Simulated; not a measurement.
# CsC8: elastic constants, part 2 of 2

The task, for CsC8: relax the cell, relax to small forces and stress and compute the elastic constants.

DFT PBE, scalar-relativistic, plane waves, PAW. The steps go on from the part before.

## Step 4: A stricter relaxation, with the smearing for a metal

Response runs need a geometry at rest under their own mesh and occupations; hence this stricter relaxation.

Contents of input.yaml:

```yaml
crystal:
  lattice:
    - [4.9699913911, 0.0, 0.0]
    - [-2.4849956955, 4.3041388012, 0.0]
    - [0.0, 0.0, 18.2465090509]
  atoms:
    - { symbol: C, position: [0.1665962426, 0.3333994679, 0.334579024] }
    - { symbol: C, position: [0.8331967747, 0.1665962426, 0.6679123573] }
    - { symbol: C, position: [0.6666005321, 0.8331967747, 1.0012456906] }
    - { symbol: C, position: [0.8334037574, 0.6666005321, 0.334579024] }
    - { symbol: C, position: [0.1668032253, 0.8334037574, 0.6679123573] }
    - { symbol: C, position: [0.3333994679, 0.1668032253, 1.0012456906] }
    - { symbol: C, position: [0.6666005321, 0.8334037574, 0.3320876427] }
    - { symbol: C, position: [0.8334037574, 0.1668032253, -0.0012456906] }
    - { symbol: C, position: [0.1668032253, 0.3333994679, 0.665420976] }
    - { symbol: C, position: [0.3333994679, 0.1665962426, 0.3320876427] }
    - { symbol: C, position: [0.1665962426, 0.8331967747, -0.0012456906] }
    - { symbol: C, position: [0.8331967747, 0.6666005321, 0.665420976] }
    - { symbol: C, position: [0.8332583686, 0.6665167371, 0.0] }
    - { symbol: C, position: [0.1667416314, 0.8332583686, 0.3333333333] }
    - { symbol: C, position: [0.3334832629, 0.1667416314, 0.6666666667] }
    - { symbol: C, position: [0.1667416314, 0.3334832629, 0.0] }
    - { symbol: C, position: [0.8332583686, 0.1667416314, 0.3333333333] }
    - { symbol: C, position: [0.6665167371, 0.8332583686, 0.6666666667] }
    - { symbol: C, position: [0.6667458793, 0.3334917587, 0.0] }
    - { symbol: C, position: [0.3332541207, 0.6667458793, 0.3333333333] }
    - { symbol: C, position: [0.6665082413, 0.3332541207, 0.6666666667] }
    - { symbol: C, position: [0.3332541207, 0.6665082413, 0.0] }
    - { symbol: C, position: [0.6667458793, 0.3332541207, 0.3333333333] }
    - { symbol: C, position: [0.3334917587, 0.6667458793, 0.6666666667] }
    - { symbol: Cs, position: [0.5, 0.0, 0.5] }
    - { symbol: Cs, position: [0.5, 0.5, 0.8333333333] }
    - { symbol: Cs, position: [0.0, 0.5, 0.1666666667] }
basis:
  ecutwfc: 420
kpoints:
  mp_grid: { grid: [9, 9, 2] }
hamiltonian:
  xc: pbe
scf:
  occupations: { method: fermi_dirac, width: 0.15 }
output:
  forces: true
  stress: true
  eigenvalues: true
  write_density: true
  write_potential: true
  elf: true
  volumetric_format: npy
relax:
  adjacent_minimum: "off"
  f_tol: 0.001
  max_steps: 60
  cell: { stress_tol: 0.01 }
```

Run with:

```sh
> dft run input.yaml --threads 8 --pin off --max-ram 22528MiB --backend cpu --events-out ev --progress --plain --runs-dir out
```

Log:

```text
Warning: RAYON_NUM_THREADS=8 ignored (pool sized by the plan → 8); use --threads N
band count auto-derived: 91 (N_el = 123.0; filled up to band 62; 89 by the electrons, moments and atoms)
Engine: dft, x86_64-unknown-linux-gnu
Pseudopotentials: kind: paw
Pseudopotential: C, paw, valence charge 4, recommended cutoff 420 eV (normal), C.paw
Pseudopotential: Cs, paw, valence charge 9, recommended cutoff 420 eV (normal), Cs.paw
Functional definition: PBE
  parameter kappa = 0.804
  parameter beta = 0.06672455060314922
  exchange = pbe_x(kappa = kappa, mu = beta*pi^2/3)
  correlation = pbe_c(beta = beta)
Crystal: 27 atoms, lattice volume = 390.321 Å³
Basis set: ecut = 420 eV, 7675 PW (Γ), exchange–correlation on 72×72×250 points (8 copies of the dense FFT grid, shifted against one another)
Bands: 91, of which v1, the nominal top of the filled ones, is band 62 counted from 1 (61 counted from 0)
Symmetry: 12 space group operations
Space group: P6222 (ITA 180), of the structure as read, at distance tolerance 7.3e-5 Å
k-points: 24 of 162
Non-local potential: C, projectors of the file, l = 0: 2, l = 1: 2, l = 2: 1
Non-local potential: Cs, projectors of the file, l = 0: 3, l = 1: 2, l = 2: 2, l = 3: 2
PAW form: soft (Blöchl's): semilocal exchange-correlation on the pseudo side does not see the compensation charge
PAW one-centre angular grid: C, 110 points (default); XC on 64 Gauss nodes
PAW one-centre angular grid: Cs, 194 points (default); XC on 64 Gauss nodes
Initial density: superposition of atomic densities (neutral atoms: chi_scale 0, normalization atom), corrected by the library's trained network
Initial wavefunctions: pseudopotential atomic-orbital guess
Functional: x = pbe(κ = 0.804, μ = 0.2195149727645171), c = pbe(β = 0.06672455060314922)
SCF iter   1: F=—  HF=-23036.648096 eV  |F-HF|=—  |Δ(HF+E_count)|=         —  Δρ=3.40e-3  dr2=1.27e-1  ethr=1.77e-3  ⟨swp⟩=11.7  Hψ=13591  notcnv=0  defer=122
preconditioner: auto → LDOS  [metal: Δε(μ)=0.027 eV  Ē_g=13.654 eV  σ=0.150 eV  W_gap=0.04  n_scr=66 (ndim 8)  ℏωp=20.3 eV  f_vac=0.154  D(μ)=5.26/eV (n_scr^D=26)  β→1.0]
SCF iter   2: F=—  HF=-23036.630484 eV  |F-HF|=—  |Δ(HF+E_count)|=   1.76e-2  Δρ=1.09e-3  dr2=5.29e-3  ethr=1.04e-4  ⟨swp⟩=2.5  Hψ=4024  notcnv=0  defer=112
SCF iter   3: F=—  HF=-23036.630388 eV  |F-HF|=—  |Δ(HF+E_count)|=   9.65e-5  Δρ=3.83e-4  dr2=1.74e-3  ethr=4.30e-6  ⟨swp⟩=2.0  Hψ=3429  notcnv=0  defer=112
SCF iter   4: F=—  HF=-23036.630206 eV  |F-HF|=—  |Δ(HF+E_count)|=   1.81e-4  Δρ=7.94e-5  dr2=7.69e-5  ethr=1.41e-6  ⟨swp⟩=2.0  Hψ=3494  notcnv=0  defer=112
SCF iter   5: F=—  HF=-23036.629968 eV  |F-HF|=—  |Δ(HF+E_count)|=   2.39e-4  Δρ=2.46e-5  dr2=4.05e-6  ethr=6.25e-8  ⟨swp⟩=2.1  Hψ=3369  notcnv=0  defer=114
SCF iter   6: F=—  HF=-23036.629969 eV  |F-HF|=—  |Δ(HF+E_count)|=   1.11e-6  Δρ=7.04e-6  dr2=2.63e-7  ethr=3.29e-9  ⟨swp⟩=2.1  Hψ=3538  notcnv=0  defer=114
SCF iter   7: F=-23036.629969 eV  HF=-23036.629969 eV  |F-HF|=9.91e-9  |Δ(HF+E_count)|=   3.17e-8  Δρ=1.20e-6  dr2=4.44e-9  ethr=8.13e-11  ⟨swp⟩=24.4  Hψ=19216  notcnv=0
SCF 1 converged in 7 iterations: F = -23036.629969 eV  dr2 = 4.44e-9
relax step   1: F+E_penalty+E_count = -23036.62996870 eV  Δ(F+E_penalty+E_count) = +0.000e0 eV  max|allowed force component| = 3.432e-2 eV/Å  Δτ_max = 0.0000 Å  P = +0.155 GPa  Ω = 390.321 Å³  (7 SCF iters, dr2 threshold 1.00e-7 eV, accepted)
[... from here on, the SCF cycles and remarks between the steps are left out ...]
relax step   2: F+E_penalty+E_count = -23036.63126559 eV  Δ(F+E_penalty+E_count) = -1.297e-3 eV  max|allowed force component| = 1.560e-2 eV/Å  Δτ_max = 0.0028 Å  P = +0.064 GPa  Ω = 390.100 Å³  energy of the carried Pulay correction = +4.112e-4 eV  (5 SCF iters, dr2 threshold 1.72e-7 eV, accepted)
relax step   3: F+E_penalty+E_count = -23036.63103229 eV  Δ(F+E_penalty+E_count) = +2.333e-4 eV  max|allowed force component| = 3.087e-3 eV/Å  Δτ_max = 0.0005 Å  P = +0.003 GPa  Ω = 390.272 Å³  energy of the carried Pulay correction = +9.071e-5 eV  (5 SCF iters, dr2 threshold 1.99e-8 eV, accepted)
relax step   4: F+E_penalty+E_count = -23036.63101883 eV  Δ(F+E_penalty+E_count) = +1.346e-5 eV  max|allowed force component| = 5.794e-4 eV/Å  Δτ_max = 0.0000 Å  P = -0.000 GPa  Ω = 390.280 Å³  energy of the carried Pulay correction = +7.622e-5 eV  (4 SCF iters, dr2 threshold 5.96e-10 eV, accepted)
relax step   5: F+E_penalty+E_count = -23036.63058136 eV  Δ(F+E_penalty+E_count) = +4.375e-4 eV  max|allowed force component| = 5.739e-4 eV/Å  Δτ_max = 0.0000 Å  P = -0.001 GPa  Ω = 390.280 Å³  stress off target by 3.11e-2 GPa  SCF on the basis re-selected at this cell (its energy is not comparable with the rows above)  (4 SCF iters)
relax step   6: F+E_penalty+E_count = -23036.63016555 eV  Δ(F+E_penalty+E_count) = +4.158e-4 eV  max|allowed force component| = 3.913e-4 eV/Å  Δτ_max = 0.0000 Å  P = +0.001 GPa  Ω = 390.488 Å³  energy of the carried Pulay correction = -4.434e-4 eV  (5 SCF iters, dr2 threshold 2.42e-9 eV, accepted)
relax step   7: F+E_penalty+E_count = -23036.63064406 eV  Δ(F+E_penalty+E_count) = -4.785e-4 eV  max|allowed force component| = 3.964e-4 eV/Å  Δτ_max = 0.0000 Å  P = +0.002 GPa  Ω = 390.488 Å³  stress off target by 7.55e-3 GPa  SCF on the basis re-selected at this cell (its energy is not comparable with the rows above)  (5 SCF iters)
basis re-selected at this cell: Δ(F+E_penalty+E_count) = -4.785e-4 eV, ΔP = +0.000 GPa vs the last step (what re-selecting the basis moved, of the pressure what is left beyond the Pulay correction that the steps carried, after the strain that the cell walked since its last selection, with what the two solves' SCF thresholds leave and, on support functions, any second-order correction that the steps lacked; it is no measure of the basis error at this ecutwfc). This SCF's stress stands 7.55e-3 GPa from its target on what of the cell is left free (relax.cell.stress_tol is 1.00e-2 GPa) and its largest allowed force component is 3.96e-4 eV/Å (relax.f_tol is 1.00e-3 eV/Å): within both
SCF converged after 5 iterations
Free energy (F): -23036.630644 eV
Harris-Foulkes:  -23036.630644 eV  (|F-HF|=3.64e-12)
Internal energy: -23036.250950 eV  (E = F + TS)
E sigma→0 (E₀):  -23036.440797 eV
Entropy (-TS):   -0.379694 eV (-14.063 meV/atom)
Fermi energy:    7.372142 eV
--- Per-component energies (eV) ---
  E_band       = -401.762760
  E_kinetic    = 2616.127329
  E_local      = -7259.273574  (includes V_loc(G=0)·N_el)
  E_nonlocal   = 740.923562
  E_hartree    = 2768.721812
  E_xc         = -1679.611116
  E_vxc        = -1812.375792  (∫ρ·V_xc dr)
  E_paw        = -17583.667301  (= ΣΔE_a)
  E_vpaw       = -224.608190  (= ΣTr[D̂ρ^β])
  E_aug_tail   = 0.000161  (compensation charges beyond the density's cutoff)
  E_ewald      = -2639.471822
  E_smearing   = -0.379694  (= −TS)
  E_closure    = 0.000000  (closes the sum)
  Σ components = -23036.630644   (vs F -23036.630644, Δ=0.00e0)
--- Forces (eV/Å), atoms counted from 1 ---
  atom   1  C      0.00016725    -0.00009018    -0.00039641
  atom   2  C      0.00016172     0.00009975    -0.00039641
  atom   3  C     -0.00000553     0.00018993    -0.00039641
  atom   4  C     -0.00016725     0.00009018    -0.00039641
  atom   5  C     -0.00016172    -0.00009975    -0.00039641
  atom   6  C      0.00000553    -0.00018993    -0.00039641
  atom   7  C      0.00016172    -0.00009975     0.00039641
  atom   8  C     -0.00000553    -0.00018993     0.00039641
  atom   9  C     -0.00016725    -0.00009018     0.00039641
  atom  10  C     -0.00016172     0.00009975     0.00039641
  atom  11  C      0.00000553     0.00018993     0.00039641
  atom  12  C      0.00016725     0.00009018     0.00039641
  atom  13  C      0.00000000     0.00034921    -0.00000000
  atom  14  C     -0.00030243     0.00017461    -0.00000000
  atom  15  C     -0.00030243    -0.00017461     0.00000000
  atom  16  C     -0.00000000    -0.00034921     0.00000000
  atom  17  C      0.00030243    -0.00017461    -0.00000000
  atom  18  C      0.00030243     0.00017461     0.00000000
  atom  19  C     -0.00000000    -0.00036980     0.00000000
  atom  20  C      0.00032026    -0.00018490     0.00000000
  atom  21  C      0.00032026     0.00018490    -0.00000000
  atom  22  C      0.00000000     0.00036980     0.00000000
  atom  23  C     -0.00032026     0.00018490     0.00000000
  atom  24  C     -0.00032026    -0.00018490    -0.00000000
  atom  25  Cs    -0.00000000    -0.00000000    -0.00000000
  atom  26  Cs    -0.00000000     0.00000000     0.00000000
  atom  27  Cs     0.00000000     0.00000000     0.00000000
  max |Σ_I F_I| component: 6.46e-17 eV/Å
--- Stress (GPa, compression-positive) ---
       -0.001223      -0.000000       0.000000
       -0.000000      -0.001223      -0.000000
        0.000000      -0.000000       0.007546
  P = ⅓ Tr σ = 0.0017 GPa (0.017 kbar)
--- Band table (eV; the first three rows and the last of 24) ---
  k-point 0: bands = ["-16.2974", "-16.2894", "-16.2894", "-13.0628", "-13.0628", "-13.0335", "-7.9372", "-7.9336", "-7.9336", "-7.9013", "-7.9013", "-7.8989", "-7.8676", "-7.8666", "-7.8666", "-6.8539", "-6.8289", "-6.8289", "-6.7978", "-6.7978", "-6.7884", "-6.7651", "-6.7648", "-6.7648", "-3.5895", "-3.1826", "-3.1826", "-3.0774", "-3.0754", "-3.0754", "-3.0503", "-3.0503", "-3.0322", "-1.2325", "-1.2325", "-0.5852", "-0.0099", "-0.0099", "-0.0096", "-0.0048", "-0.0045", "-0.0045", "0.0042", "0.0042", "0.0047", "3.3200", "3.3203", "3.3203", "3.3250", "3.3254", "3.3254", "3.5350", "3.6146", "3.6146", "3.7232", "3.7232", "3.7541", "3.7995", "3.8222", "3.8222", "6.6512", "6.9736", "6.9736", "7.4226", "7.4226", "7.4547", "7.6438", "7.6556", "7.6556", "7.7908", "8.0057", "8.0057", "10.3070", "10.4937", "10.4937", "10.8072", "10.8072", "10.8259", "11.4030", "11.4030", "11.8547", "11.9546", "11.9959", "11.9959", "12.5035", "12.5035", "12.8998", "13.2573", "13.2787", "13.2787", "13.3595"]
[... 3 lines left out ...]
--- Relaxed structure (5 steps of the walk, 5 accepted, 2 SCFs on fresh bases) ---
  F+E_penalty+E_count = -23036.63064406 eV   max|allowed force component| = 3.964e-4 eV/Å   (the final SCF, on the basis selected at the relaxed cell)
  cell:  # Å, volume = 390.4880 Å³
    - [4.972044682143747, -2.8879476611991013e-11, -5.893881574891579e-34]
    - [-2.4860223410468634, 4.305917003502249, 4.081218825359821e-34]
    - [-2.16384204798959e-33, 4.808537884421311e-34, 18.23924954914111]
  atoms:
    - { symbol: C, position: [0.16663890854244928, 0.333361403633634, 0.3344471415797295] }
    - { symbol: C, position: [0.8332775049088155, 0.1666389085424493, 0.6677804749130628] }
    - { symbol: C, position: [0.6666385963663662, 0.8332775049088156, 1.0011138082463964] }
    - { symbol: C, position: [0.8333610914575511, 0.6666385963663664, 0.3344471415797295] }
    - { symbol: C, position: [0.16672249509118472, 0.8333610914575509, 0.6677804749130628] }
    - { symbol: C, position: [0.333361403633634, 0.1667224950911847, 1.0011138082463964] }
    - { symbol: C, position: [0.6666385963663664, 0.8333610914575509, 0.3322195250869372] }
    - { symbol: C, position: [0.833361091457551, 0.16672249509118467, -0.0011138082463961873] }
    - { symbol: C, position: [0.16672249509118464, 0.3333614036336339, 0.6655528584202706] }
    - { symbol: C, position: [0.333361403633634, 0.16663890854244934, 0.3322195250869372] }
    - { symbol: C, position: [0.16663890854244934, 0.8332775049088156, -0.0011138082463961873] }
    - { symbol: C, position: [0.8332775049088157, 0.6666385963663664, 0.6655528584202706] }
    - { symbol: C, position: [0.8333074211643552, 0.6666148423287103, -7.344935671593758e-21] }
    - { symbol: C, position: [0.166692578835645, 0.8333074211643553, 0.3333333333333333] }
    - { symbol: C, position: [0.33338515767128996, 0.16669257883564498, 0.6666666666666666] }
    - { symbol: C, position: [0.16669257883564495, 0.3333851576712899, -7.344935671593753e-21] }
    - { symbol: C, position: [0.8333074211643552, 0.16669257883564503, 0.3333333333333333] }
    - { symbol: C, position: [0.6666148423287103, 0.8333074211643553, 0.6666666666666666] }
    - { symbol: C, position: [0.6666938844555745, 0.33338776891114863, -7.344935671593761e-21] }
    - { symbol: C, position: [0.3333061155444258, 0.6666938844555746, 0.3333333333333333] }
    - { symbol: C, position: [0.6666122310888516, 0.3333061155444258, 0.6666666666666666] }
    - { symbol: C, position: [0.33330611554442574, 0.6666122310888515, -7.344935671593758e-21] }
    - { symbol: C, position: [0.6666938844555745, 0.33330611554442585, 0.3333333333333333] }
    - { symbol: C, position: [0.33338776891114863, 0.6666938844555744, 0.6666666666666666] }
    - { symbol: Cs, position: [0.5, -2.0941353520616227e-21, 0.5] }
    - { symbol: Cs, position: [0.5000000000000001, 0.5000000000000001, 0.8333333333333333] }
    - { symbol: Cs, position: [6.322754200016763e-35, 0.5000000000000001, 0.16666666666666666] }
```

Run time: 2.5 min. Hardware: 8 threads of AMD EPYC 7R43 (Zen 3), shared host; peak memory 2 GiB.

Step by step:

```csv
step,E - E(step 1) (eV/cell),largest force component (eV/Å),pressure (GPa),volume (Å³)
1,0.0000,0.0343,0.16,390.32
2,-0.0013,0.0156,0.06,390.10
3,-0.0011,0.0031,0.00,390.27
4,-0.0010,0.0006,0.00,390.28
5,-0.0006,0.0006,0.00,390.28
6,-0.0002,0.0004,0.00,390.49
7,-0.0007,0.0004,0.00,390.49
```

Step 1 is the start. Steps 5, 7 each repeat the geometry before them on a plane-wave basis chosen anew, so the energy can jump there without any move.

|  | before | after | change |
| --- | --- | --- | --- |
| a (Å) | 4.970 | 4.972 | 0.0 % |
| b (Å) | 4.970 | 4.972 | 0.0 % |
| c (Å) | 18.247 | 18.239 | 0.0 % |
| volume (Å³/atom) | 14.46 | 14.46 | 0.0 % |
| shortest distance (Å) | 1.433 | 1.435 | +0.1 % |
| space group (0.01 Å) | P6_222 | P6_222 | same |

Forces and stress were held to the start's 12 operations: a distortion of lower symmetry was not tested.

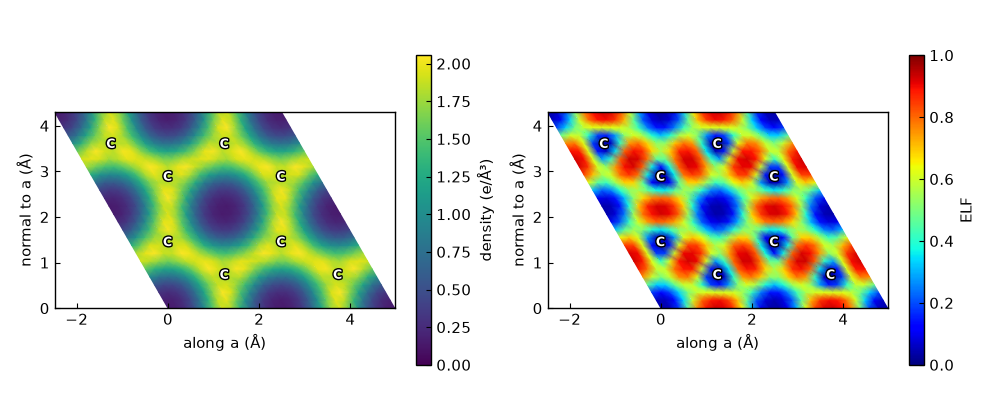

Density (left) and ELF (right) in a lattice plane of the grid's cell (edges 4.97 and 4.97 Å, at 0.001 of the third edge), which holds C. Only atoms in the plane are labelled. Both are smooth fields of the valence electrons: close to the nuclei they are not physical.

Maxima of ELF outside the ion cores: 0.94 on the C–C line, 0.7 Å from C.

## Step 5: Strained cells: the elastic tensor

Contents of input.yaml:

```yaml
crystal:
  lattice:
    - [4.9720446821, 0.0, 0.0]
    - [-2.486022341, 4.3059170035, 0.0]
    - [0.0, 0.0, 18.2392495491]
  atoms:
    - { symbol: C, position: [0.1666389085, 0.3333614036, 0.3344471416] }
    - { symbol: C, position: [0.8332775049, 0.1666389085, 0.6677804749] }
    - { symbol: C, position: [0.6666385964, 0.8332775049, 1.0011138082] }
    - { symbol: C, position: [0.8333610915, 0.6666385964, 0.3344471416] }
    - { symbol: C, position: [0.1667224951, 0.8333610915, 0.6677804749] }
    - { symbol: C, position: [0.3333614036, 0.1667224951, 1.0011138082] }
    - { symbol: C, position: [0.6666385964, 0.8333610915, 0.3322195251] }
    - { symbol: C, position: [0.8333610915, 0.1667224951, -0.0011138082] }
    - { symbol: C, position: [0.1667224951, 0.3333614036, 0.6655528584] }
    - { symbol: C, position: [0.3333614036, 0.1666389085, 0.3322195251] }
    - { symbol: C, position: [0.1666389085, 0.8332775049, -0.0011138082] }
    - { symbol: C, position: [0.8332775049, 0.6666385964, 0.6655528584] }
    - { symbol: C, position: [0.8333074212, 0.6666148423, 0.0] }
    - { symbol: C, position: [0.1666925788, 0.8333074212, 0.3333333333] }
    - { symbol: C, position: [0.3333851577, 0.1666925788, 0.6666666667] }
    - { symbol: C, position: [0.1666925788, 0.3333851577, 0.0] }
    - { symbol: C, position: [0.8333074212, 0.1666925788, 0.3333333333] }
    - { symbol: C, position: [0.6666148423, 0.8333074212, 0.6666666667] }
    - { symbol: C, position: [0.6666938845, 0.3333877689, 0.0] }
    - { symbol: C, position: [0.3333061155, 0.6666938845, 0.3333333333] }
    - { symbol: C, position: [0.6666122311, 0.3333061155, 0.6666666667] }
    - { symbol: C, position: [0.3333061155, 0.6666122311, 0.0] }
    - { symbol: C, position: [0.6666938845, 0.3333061155, 0.3333333333] }
    - { symbol: C, position: [0.3333877689, 0.6666938845, 0.6666666667] }
    - { symbol: Cs, position: [0.5, 0.0, 0.5] }
    - { symbol: Cs, position: [0.5, 0.5, 0.8333333333] }
    - { symbol: Cs, position: [0.0, 0.5, 0.1666666667] }
basis:
  ecutwfc: 420
kpoints:
  mp_grid: { grid: [9, 9, 2] }
hamiltonian:
  xc: pbe
scf:
  occupations: { method: fermi_dirac, width: 0.15 }
output:
  forces: true
  stress: true
  eigenvalues: true
elastic:
  mode: relaxed_ion
  amplitude: 0.005
  stencil: two_point
```

Run with:

```sh
> dft run input.yaml --threads 8 --pin off --max-ram 22528MiB --backend cpu --events-out ev --progress --plain --runs-dir out
```

Log, shortened:

```text
Warning: RAYON_NUM_THREADS=8 ignored (pool sized by the plan → 8); use --threads N
band count auto-derived: 96 (N_el = 123.0; filled up to band 62; 89 by the electrons, moments and atoms)
[...]
[... 4 set-up lines as earlier in the session ...]
[...]
Crystal: 27 atoms, lattice volume = 390.488 Å³
Basis set: ecut = 420 eV, 7675 PW (Γ), exchange–correlation on 72×72×250 points (8 copies of the dense FFT grid, shifted against one another)
Bands: 96, of which v1, the nominal top of the filled ones, is band 62 counted from 1 (61 counted from 0)
[... 2 set-up lines as earlier in the session ...]
k-points: 24 of 162
[...]
     5.000e-3       2.7423      -23036.6139615      10   84714   7711   relax 5 steps, max|allowed force component| 1.23e-5 eV/Å
  strain η (Voigt 33):  stress-route row diagonal C_33 = 40.09 GPa, energy-path curvature d²(F+E_count+ΔE)/dδ²/Ω₀ = 40.04 GPa
         δ    σ_33 (GPa)             F (eV)   n_scf  n_hpsi   n_pw
    -5.000e-3      -0.2174      -23036.6294934       5   29012   7663   relax 4 steps, max|allowed force component| 8.82e-6 eV/Å
     5.000e-3       0.1836      -23036.6296308       4   27237   7710   relax 3 steps, max|allowed force component| 4.29e-5 eV/Å
  strain η (Voigt 23):  stress-route row diagonal C_44 = 3.97 GPa, energy-path curvature d²(F+E_count+ΔE)/dδ²/Ω₀ = 3.98 GPa
         δ    σ_23 (GPa)             F (eV)   n_scf  n_hpsi   n_pw
    -5.000e-3      -0.0199      -23036.6306455       9   75741   7675   relax 7 steps, max|allowed force component| 3.74e-5 eV/Å
     5.000e-3       0.0199      -23036.6306455      10   79955   7675   relax 4 steps, max|allowed force component| 4.74e-5 eV/Å
```

Run time: 22 min. Hardware: 8 threads of AMD EPYC 7R43 (Zen 3), shared host; peak memory 3.2 GiB.

## Step 6: Outcome

This closing draws on all 2 parts. Changes of volume or cell count from the first structure of part 1.

| quantity | value |
| --- | --- |
| relaxed cell | a = 4.972 Å, b = 4.972 Å, c = 18.239 Å, α = 90.00°, β = 90.00°, γ = 120.00° |
| space group (0.01 Å) | P6_222 (No. 180) |
| volume | 14.46 Å³/atom |
| formation energy (elements from runs with the same settings, not shown) | -0.06 eV/atom |
| C11, C12, C44 (relaxed-ion) | 556, 82, 4 GPa |
| C33, C13, C66 (relaxed-ion) | 40, 5, 237 GPa |

Relaxation raised the volume by 2.7 %. The shape changed too: the edges of the input's cell moved by +0.2, +0.2, +2.2 %. A measured lattice constant a of CsC8 is 4.9601 Å (300 K; powder; “High pressure behavior of CsC8 graphite intercalation compound”, 2007, arxiv:0710.4616); the calculated 4.972 Å misses it by +0.2 %. Against the measured lattice constant c of CsC8, 17.847 Å (300 K; powder; “High pressure behavior of CsC8 graphite intercalation compound”, 2007, arxiv:0710.4616), the calculated 18.239 Å is off by +2.2 %. That is the cell relaxed with PBE, without thermal expansion or zero-point motion. Stability against strain is too close to call: the least eigenvalue, 4.0 GPa, is small, and the k mesh of this metal was not tested.
